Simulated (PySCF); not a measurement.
## C6H12Cl4Si4: property calculation (part 1 of 2)

The run: property calculation of C6H12Cl4Si4. Method and program: r2SCAN0/6-31G*, RKS, dispersion D4, SMD solvent water (PySCF 2.14.0).

The geometry comes from this level: GFN2-xTB.

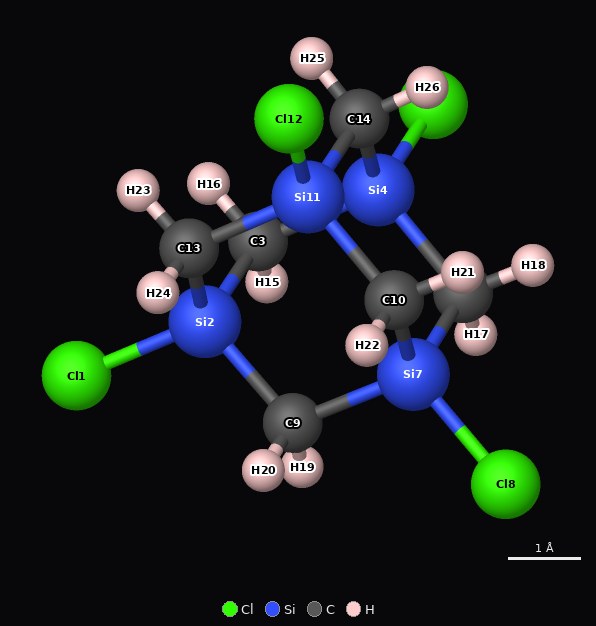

The input geometry (ball-and-stick view, seen at a tilt; atoms are numbered from 1 in the order of the input). Bond lengths as drawn: Cl–Si 2.04 Å, C–H 1.09 Å and C–Si 1.90 Å.

Input file (job.py)
```python
# Cl[Si@]12C[Si@]3(Cl)C[Si@](Cl)(C1)C[Si@](Cl)(C2)C3
import numpy
from pyscf import gto, scf, dft, lo, solvent

mol = gto.Mole()
mol.atom = '''
Cl  -3.958350   0.104350   0.009330
Si  -1.922420   0.050410   0.004260
C   -1.217650   1.720010  -0.573960
Si   0.684520   1.698540  -0.586800
Cl   1.409200   3.497440  -1.208930
C    1.266940   0.311990  -1.751750
Si   0.602260  -1.381130  -1.194740
Cl   1.239530  -2.844260  -2.460270
C   -1.298580  -1.308930  -1.171240
C    1.218140  -1.720050   0.572930
Si   0.635310  -0.367820   1.777430
Cl   1.308570  -0.757280   3.659720
C   -1.265970  -0.312810   1.752480
C    1.297410   1.309620   1.171540
H   -1.591910   1.954950  -1.568760
H   -1.574370   2.517640   0.075150
H    0.940640   0.521650  -2.768830
H    2.354740   0.289490  -1.785690
H   -1.674800  -1.129820  -2.176870
H   -1.701880  -2.273770  -0.869010
H    2.305040  -1.779710   0.581360
H    0.863020  -2.692720   0.908640
H   -1.623920   0.444610   2.447490
H   -1.668150  -1.259180   2.109540
H    0.986940   2.098240   1.854580
H    2.385750   1.308560   1.192410
'''
mol.max_memory = 9920
mol.charge = 0
mol.verbose = 4
mol.basis = '6-31g*'
mol.spin = 0
mol.build()

ks = dft.RKS(mol, xc='r2scan0')
ks = ks.density_fit(auxbasis='def2-universal-jkfit')
ks = ks.SMD()
ks.with_solvent.solvent = 'water'
ks.disp = 'd4'
ks.kernel()

etot = ks.e_tot
print('E = %.10f Eh' % etot)
ks.analyze()
quad = ks.quad_moment()
occ = ks.mo_coeff[:, ks.mo_occ > 0]
iaos = lo.vec_lowdin(lo.iao.iao(mol, occ), ks.get_ovlp())
c = iaos.T @ ks.get_ovlp() @ occ
pop_iao, q_iao = scf.hf.mulliken_pop(lo.iao.reference_mol(mol), (c * ks.mo_occ[ks.mo_occ > 0]) @ c.T, numpy.eye(c.shape[0]), verbose=0)
print('IAO charges', numpy.round(q_iao, 4))
```

Launch command:
```bash
OMP_NUM_THREADS=8 python job.py
```

The program's output
```
PySCF version 2.14.0

[INPUT] num. atoms = 26
[INPUT] num. electrons = 172
[INPUT] charge = 0
[INPUT] spin (= nelec alpha-beta = 2S) = 0
[INPUT] symmetry False subgroup None
[INPUT] Mole.unit = angstrom
[INPUT] Symbol           X                Y                Z      unit          X                Y                Z       unit  Magmom
[INPUT]  1 Cl    -3.958350000000   0.104350000000   0.009330000000 AA   -7.480197405172   0.197192921098   0.017631144742 Bohr   0.0
[INPUT]  2 Si    -1.922420000000   0.050410000000   0.004260000000 AA   -3.632847296386   0.095261093939   0.008050233291 Bohr   0.0
[INPUT]  3 C     -1.217650000000   1.720010000000  -0.573960000000 AA   -2.301025015577   3.250347831513  -1.084627206455 Bohr   0.0
[INPUT]  4 Si     0.684520000000   1.698540000000  -0.586800000000 AA    1.293555326787   3.209775411619  -1.108891289895 Bohr   0.0
[INPUT]  5 Cl     1.409200000000   3.497440000000  -1.208930000000 AA    2.663002054737   6.609203737099  -2.284546603770 Bohr   0.0
[INPUT]  6 C      1.266940000000   0.311990000000  -1.751750000000 AA    2.394169616256   0.589575653603  -3.310327738707 Bohr   0.0
[INPUT]  7 Si     0.602260000000  -1.381130000000  -1.194740000000 AA    1.138106455781  -2.609957442421  -2.257731390063 Bohr   0.0
[INPUT]  8 Cl     1.239530000000  -2.844260000000  -2.460270000000 AA    2.342372223182  -5.374872427055  -4.649236492484 Bohr   0.0
[INPUT]  9 C     -1.298580000000  -1.308930000000  -1.171240000000 AA   -2.453960550838  -2.473519216227  -2.213322826136 Bohr   0.0
[INPUT] 10 C      1.218140000000  -1.720050000000   0.572930000000 AA    2.301950981378  -3.250423420558   1.082680788547 Bohr   0.0
[INPUT] 11 Si     0.635310000000  -0.367820000000   1.777430000000 AA    1.200561904197  -0.695079063138   3.358855905586 Bohr   0.0
[INPUT] 12 Cl     1.308570000000  -0.757280000000   3.659720000000 AA    2.472838914822  -1.431051799611   6.915868492593 Bohr   0.0
[INPUT] 13 C     -1.265970000000  -0.312810000000   1.752480000000 AA   -2.392336581916  -0.591125229025   3.311707238778 Bohr   0.0
[INPUT] 14 C      1.297410000000   1.309620000000   1.171540000000 AA    2.451749571272   2.474823127253   2.213889743973 Bohr   0.0
[INPUT] 15 H     -1.591910000000   1.954950000000  -1.568760000000 AA   -3.008273914956   3.694320087218  -2.964526755173 Bohr   0.0
[INPUT] 16 H     -1.574370000000   2.517640000000   0.075150000000 AA   -2.975128118731   4.757650080250   0.142012918261 Bohr   0.0
[INPUT] 17 H      0.940640000000   0.521650000000  -2.768830000000 AA    1.777551981811   0.985775632879  -5.232330385479 Bohr   0.0
[INPUT] 18 H      2.354740000000   0.289490000000  -1.785690000000 AA    4.449813694558   0.547056815800  -3.374465043375 Bohr   0.0
[INPUT] 19 H     -1.674800000000  -1.129820000000  -2.176870000000 AA   -3.164913313422  -2.135050370056  -4.113688108782 Bohr   0.0
[INPUT] 20 H     -1.701880000000  -2.273770000000  -0.869010000000 AA   -3.216087096875  -4.296802570252  -1.642190899508 Bohr   0.0
[INPUT] 21 H      2.305040000000  -1.779710000000   0.581360000000 AA    4.355894306167  -3.363164481150   1.098611179777 Bohr   0.0
[INPUT] 22 H      0.863020000000  -2.692720000000   0.908640000000 AA    1.630871440022  -5.088503330139   1.717080745825 Bohr   0.0
[INPUT] 23 H     -1.623920000000   0.444610000000   2.447490000000 AA   -3.068764048204   0.840191132243   4.625085792612 Bohr   0.0
[INPUT] 24 H     -1.668150000000  -1.259180000000   2.109540000000 AA   -3.152346634693  -2.379505341530   3.986452848815 Bohr   0.0
[INPUT] 25 H      0.986940000000   2.098240000000   1.854580000000 AA    1.865046301378   3.965098943607   3.504648276096 Bohr   0.0
[INPUT] 26 H      2.385750000000   1.308560000000   1.192410000000 AA    4.508414101681   2.472820017561   2.253328328193 Bohr   0.0

nuclear repulsion = 2029.80628246912
number of shells = 124
number of NR pGTOs = 618
number of NR cGTOs = 252
basis = 6-31g*
ecp = {}

******** <class 'pyscf.solvent._attach_solvent.SMDDFRKS'> ********
method = SMDDFRKS
initial guess = minao
damping factor = 0
level_shift factor = 0
DIIS = <class 'pyscf.scf.diis.CDIIS'>
diis_start_cycle = 1
diis_space = 8
diis_damp = 0
SCF conv_tol = 1e-09
SCF conv_tol_grad = None
SCF max_cycles = 50
direct_scf = False
XC library pyscf.dft.libxc version 7.0.0
    S. Lehtola, C. Steigemann, M. J.T. Oliveira, and M. A.L. Marques.,  SoftwareX 7, 1–5 (2018)
XC functionals = r2scan0
radial grids:
    Treutler-Ahlrichs [JCP 102, 346 (1995); DOI:10.1063/1.469408] (M4) radial grids

becke partition: Becke, JCP 88, 2547 (1988); DOI:10.1063/1.454033
pruning grids: <function nwchem_prune>
grids dens level: 3
symmetrized grids: False
atomic radii adjust function: <function treutler_atomic_radii_adjust>
small_rho_cutoff = 0
******** <class 'pyscf.solvent.smd.SMD'> ********
sasa_ng = 590
eps = 78.355
frozen = False
---------- SMD solvent descriptors -------
n     = 1.3328
alpha = 0.82
beta  = 0.35
gamma = -1.0
phi   = -1.0
psi   = -1.0
--------------------- end ----------------
equilibrium_solvation = False
Set gradient conv threshold to 3.16228e-05
Initial guess from minao.
tot grids = 354648
******** <class 'pyscf.df.df.DF'> ********
auxbasis = def2-universal-jkfit
SMD E_diel = -0.00185806803143953
CDS correction = 0.007444624225147
Solvent Energy = -0.00185806803143953
Calc dispersion correction with DFTD4.
Parameters: xc=r2scan0, atm=True
init E= -3236.17019388243
  HOMO = -0.326409730925142  LUMO = -0.0556218939472832  gap/eV = 7.36851
SMD E_diel = -0.0210801053356351
CDS correction = 0.007444624225147
Solvent Energy = -0.0210801053356351
cycle= 1 E= -3234.36803001829  delta_E=  1.8  |g|= 0.706  |ddm|= 4.88
  HOMO = -0.260691817435234  LUMO = 0.00438864875627587  gap/eV = 7.21321
SMD E_diel = -0.0126405254828537
CDS correction = 0.007444624225147
Solvent Energy = -0.0126405254828537
cycle= 2 E= -3234.40152220915  delta_E= -0.0335  |g|= 0.602  |ddm|= 1.34
  HOMO = -0.296626439173762  LUMO = -0.00547687264241992  gap/eV = 7.92258
SMD E_diel = -0.0154956629684935
CDS correction = 0.007444624225147
Solvent Energy = -0.0154956629684935
cycle= 3 E= -3234.49933361732  delta_E= -0.0978  |g|= 0.042  |ddm|= 0.623
  HOMO = -0.295121007286434  LUMO = -0.00391753125309835  gap/eV = 7.92405
SMD E_diel = -0.0163499435135741
CDS correction = 0.007444624225147
Solvent Energy = -0.0163499435135741
cycle= 4 E= -3234.49969794461  delta_E= -0.000364  |g|= 0.022  |ddm|= 0.0745
  HOMO = -0.29568282377723  LUMO = -0.00458495848101892  gap/eV = 7.92118
SMD E_diel = -0.0159443778038019
CDS correction = 0.007444624225147
Solvent Energy = -0.0159443778038019
cycle= 5 E= -3234.49984094674  delta_E= -0.000143  |g|= 0.00345  |ddm|= 0.0324
  HOMO = -0.295358038872981  LUMO = -0.00411784100115309  gap/eV = 7.92505
SMD E_diel = -0.015989260431753
CDS correction = 0.007444624225147
Solvent Energy = -0.015989260431753
cycle= 6 E= -3234.49984440913  delta_E= -3.46e-06  |g|= 0.000516  |ddm|= 0.00549
  HOMO = -0.295418414067488  LUMO = -0.00419210855259111  gap/eV = 7.92467
SMD E_diel = -0.0159849183977577
CDS correction = 0.007444624225147
Solvent Energy = -0.0159849183977577
cycle= 7 E= -3234.49984449143  delta_E= -8.23e-08  |g|= 5.23e-05  |ddm|= 0.000956
  HOMO = -0.295416128403055  LUMO = -0.00418817292483276  gap/eV = 7.92472
SMD E_diel = -0.0159841288812126
CDS correction = 0.007444624225147
Solvent Energy = -0.0159841288812126
cycle= 8 E= -3234.49984449219  delta_E= -7.56e-10  |g|= 1.44e-05  |ddm|= 9.17e-05
  HOMO = -0.295414896159563  LUMO = -0.0041870895451428  gap/eV = 7.92471
```

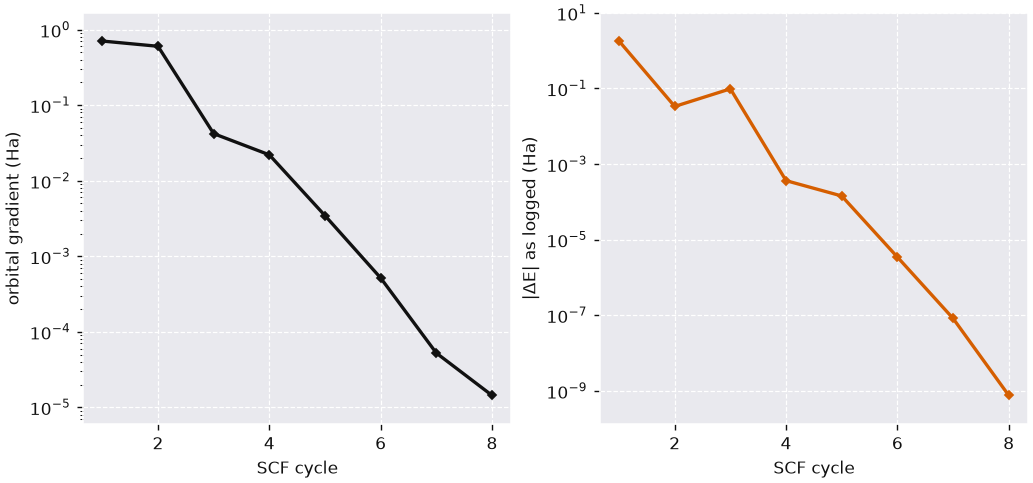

Convergence of the self-consistent field: orbital gradient and size of the energy change against the SCF cycle. The residual falls at every step.

```
SMD E_diel = -0.015984512775065
CDS correction = 0.007444624225147
Solvent Energy = -0.015984512775065
Extra cycle  E= -3234.49984449221  delta_E= -2.64e-11  |g|= 9.96e-06  |ddm|= 3.07e-05
converged SCF energy = -3234.49984449221
E = -3234.4998444922 Eh
**** SCF Summaries ****
Total Energy =                       -3234.499844492212560
Nuclear Repulsion Energy =            2029.806282469115558
One-electron Energy =                -8512.460353882019263
Two-electron Energy =                 3248.180085411878281
Two-electron Coulomb Energy =         3482.100102963069276
DFT Exchange-Correlation Energy =     -233.920017551191108
HOMO-LUMO gap [eV] =                     7.924712265542896
Empirical Dispersion Energy =           -0.017318602636915
**** MO energy ****
MO #1   energy= -102.086420332342  occ= 2
MO #2   energy= -102.086409817386  occ= 2
MO #3   energy= -102.086402179184  occ= 2
MO #4   energy= -102.086398672605  occ= 2
MO #5   energy= -66.5976928818436  occ= 2
MO #6   energy= -66.5976865398402  occ= 2
MO #7   energy= -66.5976842559734  occ= 2
MO #8   energy= -66.5976667245168  occ= 2
MO #9   energy= -10.3181940099736  occ= 2
MO #10  energy= -10.3181824693347  occ= 2
MO #11  energy= -10.3181790372071  occ= 2
MO #12  energy= -10.3181524950053  occ= 2
MO #13  energy= -10.3181509263562  occ= 2
MO #14  energy= -10.3181407004374  occ= 2
MO #15  energy= -9.65947644374883  occ= 2
MO #16  energy= -9.65946684409532  occ= 2
MO #17  energy= -9.65945782874269  occ= 2
MO #18  energy= -9.65945227426654  occ= 2
MO #19  energy= -7.33682179059402  occ= 2
MO #20  energy= -7.33681483351568  occ= 2
MO #21  energy= -7.33680495248702  occ= 2
MO #22  energy= -7.33680004074944  occ= 2
MO #23  energy= -7.33175533995164  occ= 2
MO #24  energy= -7.33175234404962  occ= 2
MO #25  energy= -7.3317433916279   occ= 2
MO #26  energy= -7.33174281035948  occ= 2
MO #27  energy= -7.33173543281558  occ= 2
MO #28  energy= -7.33173341220498  occ= 2
MO #29  energy= -7.33173154306528  occ= 2
MO #30  energy= -7.33173012841873  occ= 2
MO #31  energy= -5.46658849310686  occ= 2
MO #32  energy= -5.46658337802738  occ= 2
MO #33  energy= -5.46658117216132  occ= 2
MO #34  energy= -5.46656489627535  occ= 2
MO #35  energy= -3.7551981794952   occ= 2
MO #36  energy= -3.75519275780332  occ= 2
MO #37  energy= -3.75519075508025  occ= 2
MO #38  energy= -3.75517445969862  occ= 2
MO #39  energy= -3.75155008610179  occ= 2
MO #40  energy= -3.75154860977488  occ= 2
MO #41  energy= -3.75154645736399  occ= 2
MO #42  energy= -3.75154312224478  occ= 2
MO #43  energy= -3.75154110616623  occ= 2
MO #44  energy= -3.7515370835946   occ= 2
MO #45  energy= -3.75152388881421  occ= 2
MO #46  energy= -3.75152359797444  occ= 2
MO #47  energy= -0.877700463240649 occ= 2
MO #48  energy= -0.874606253091123 occ= 2
MO #49  energy= -0.874593163373016 occ= 2
MO #50  energy= -0.874579029963177 occ= 2
MO #51  energy= -0.778604375750064 occ= 2
MO #52  energy= -0.734174225089973 occ= 2
MO #53  energy= -0.734168110088722 occ= 2
MO #54  energy= -0.734160836425527 occ= 2
MO #55  energy= -0.709981114488827 occ= 2
MO #56  energy= -0.709975077535284 occ= 2
MO #57  energy= -0.517661767047393 occ= 2
MO #58  energy= -0.517650408501988 occ= 2
MO #59  energy= -0.517637636547319 occ= 2
MO #60  energy= -0.507070744340998 occ= 2
MO #61  energy= -0.452661790903141 occ= 2
MO #62  energy= -0.452651325264508 occ= 2
MO #63  energy= -0.452614538756212 occ= 2
MO #64  energy= -0.451189415935683 occ= 2
MO #65  energy= -0.419513590208247 occ= 2
MO #66  energy= -0.419498120242239 occ= 2
MO #67  energy= -0.419471877760928 occ= 2
MO #68  energy= -0.4037972318007   occ= 2
MO #69  energy= -0.403791053049429 occ= 2
MO #70  energy= -0.40377945018825  occ= 2
MO #71  energy= -0.378940685910448 occ= 2
MO #72  energy= -0.378929986280157 occ= 2
MO #73  energy= -0.378922420489703 occ= 2
MO #74  energy= -0.361900411180769 occ= 2
MO #75  energy= -0.361892957092365 occ= 2
MO #76  energy= -0.361887072398849 occ= 2
MO #77  energy= -0.361751167290211 occ= 2
MO #78  energy= -0.361747193300869 occ= 2
MO #79  energy= -0.336347135995876 occ= 2
MO #80  energy= -0.336323439789637 occ= 2
MO #81  energy= -0.31891214266943  occ= 2
MO #82  energy= -0.318903601474793 occ= 2
MO #83  energy= -0.318895174079779 occ= 2
MO #84  energy= -0.295437002558862 occ= 2
MO #85  energy= -0.295429817977573 occ= 2
MO #86  energy= -0.295414896159563 occ= 2
MO #87  energy= -0.0041870895451428 occ= 0
MO #88  energy= 0.0727047790229314 occ= 0
MO #89  energy= 0.0727224824947622 occ= 0
MO #90  energy= 0.0782364445782952 occ= 0
MO #91  energy= 0.0782670932855349 occ= 0
MO #92  energy= 0.0782686515406301 occ= 0
MO #93  energy= 0.0865148460979692 occ= 0
MO #94  energy= 0.122735593526627  occ= 0
MO #95  energy= 0.12275284440242   occ= 0
MO #96  energy= 0.122778119790732  occ= 0
MO #97  energy= 0.14104132739073   occ= 0
MO #98  energy= 0.141051653272977  occ= 0
MO #99  energy= 0.141071818734129  occ= 0
MO #100 energy= 0.149271466680692  occ= 0
MO #101 energy= 0.149315426376969  occ= 0
MO #102 energy= 0.149326659269907  occ= 0
MO #103 energy= 0.154313764892452  occ= 0
MO #104 energy= 0.154319818304995  occ= 0
MO #105 energy= 0.154329960967743  occ= 0
MO #106 energy= 0.178973377242758  occ= 0
MO #107 energy= 0.203805824229626  occ= 0
MO #108 energy= 0.203811973987708  occ= 0
MO #109 energy= 0.203818981547822  occ= 0
MO #110 energy= 0.204099365417394  occ= 0
MO #111 energy= 0.20410841740384   occ= 0
MO #112 energy= 0.204127105954671  occ= 0
MO #113 energy= 0.210883778415372  occ= 0
MO #114 energy= 0.210889195930047  occ= 0
MO #115 energy= 0.276627192312004  occ= 0
MO #116 energy= 0.276643703779342  occ= 0
MO #117 energy= 0.27665711941915   occ= 0
MO #118 energy= 0.316668592884455  occ= 0
MO #119 energy= 0.354533671379913  occ= 0
MO #120 energy= 0.354541128846636  occ= 0
MO #121 energy= 0.354549814846262  occ= 0
MO #122 energy= 0.393779398373581  occ= 0
MO #123 energy= 0.396952881311224  occ= 0
MO #124 energy= 0.396961149447713  occ= 0
MO #125 energy= 0.396965574220947  occ= 0
MO #126 energy= 0.443860278180744  occ= 0
MO #127 energy= 0.443877628118833  occ= 0
MO #128 energy= 0.443924204668513  occ= 0
MO #129 energy= 0.455871967218985  occ= 0
MO #130 energy= 0.455885092205866  occ= 0
MO #131 energy= 0.477314442370682  occ= 0
MO #132 energy= 0.477320331251422  occ= 0
MO #133 energy= 0.477328047932668  occ= 0
MO #134 energy= 0.491533829949783  occ= 0
MO #135 energy= 0.491551051047243  occ= 0
MO #136 energy= 0.540418657654183  occ= 0
MO #137 energy= 0.540434409896879  occ= 0
MO #138 energy= 0.540452364273759  occ= 0
MO #139 energy= 0.555394553323716  occ= 0
MO #140 energy= 0.579122142409569  occ= 0
MO #141 energy= 0.579133566039847  occ= 0
MO #142 energy= 0.579165670973624  occ= 0
MO #143 energy= 0.580140118940564  occ= 0
MO #144 energy= 0.58014474108613   occ= 0
MO #145 energy= 0.580163588099296  occ= 0
MO #146 energy= 0.589563857595888  occ= 0
MO #147 energy= 0.589567432561751  occ= 0
MO #148 energy= 0.663269879881491  occ= 0
```

The PySCF run behind this (26 atoms in its input) took 63 s on 8 threads of AMD EPYC 9R45 (Zen 5). The host was shared, so the time is rough.
